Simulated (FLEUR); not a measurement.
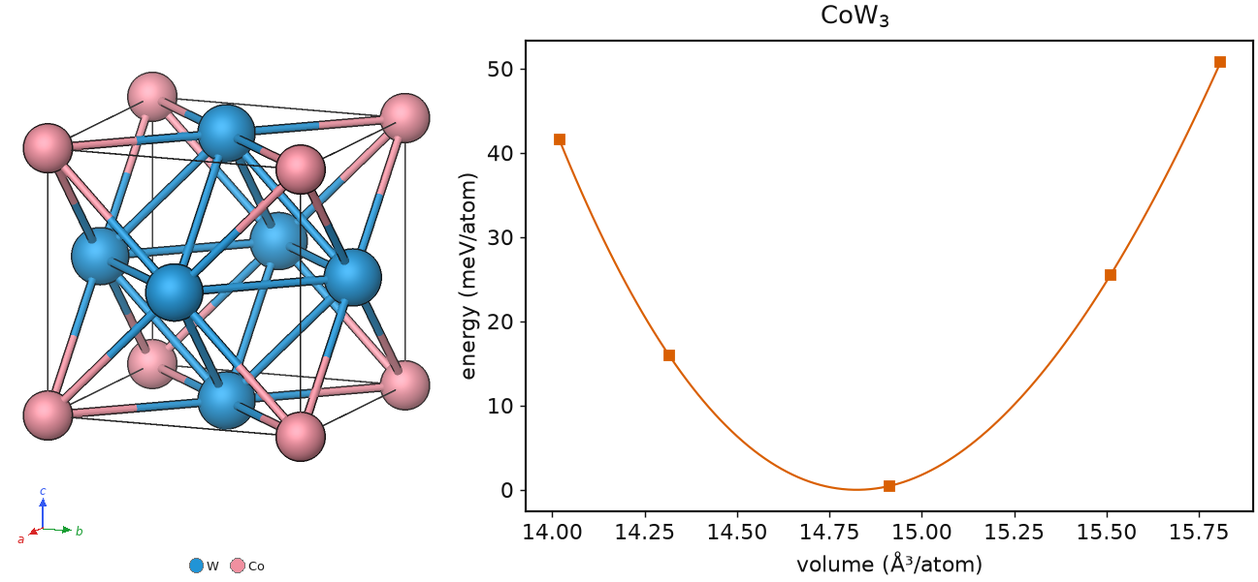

Plotted: energy against volume for CoW₃, space group Pm-3m (No. 221). The conventional cell is drawn beside the plot.

Starting cell:
```
CELL_PARAMETERS angstrom
3.90735 0.00000 0.00000
0.00000 3.90735 0.00000
0.00000 0.00000 3.90735
ATOMIC_POSITIONS crystal
W 0.50000 0.50000 0.00000
W 0.50000 0.00000 0.50000
W 0.00000 0.50000 0.50000
Co 0.00000 0.00000 0.00000
```

Method: all-electron LAPW DFT, collinear spins; energies at scaled volumes of the given cell, shape and fractions fixed, counted from the fit's minimum, third-order Birch-Murnaghan fit (FLEUR MaX-R8.1 (later development tree)). Level: PBE, collinear spin.

k mesh 7×7×7; occupations Fermi–Dirac; smearing width 0.05 eV; potentials all electron; program settings basis FLAPW, kmax 4.19 1/bohr.

Give the fitted equation-of-state parameters.

Answer. A third-order Birch–Murnaghan fit gives V0 = 14.82 Å³/atom, B0 = 277 GPa and B′ = 4.1.
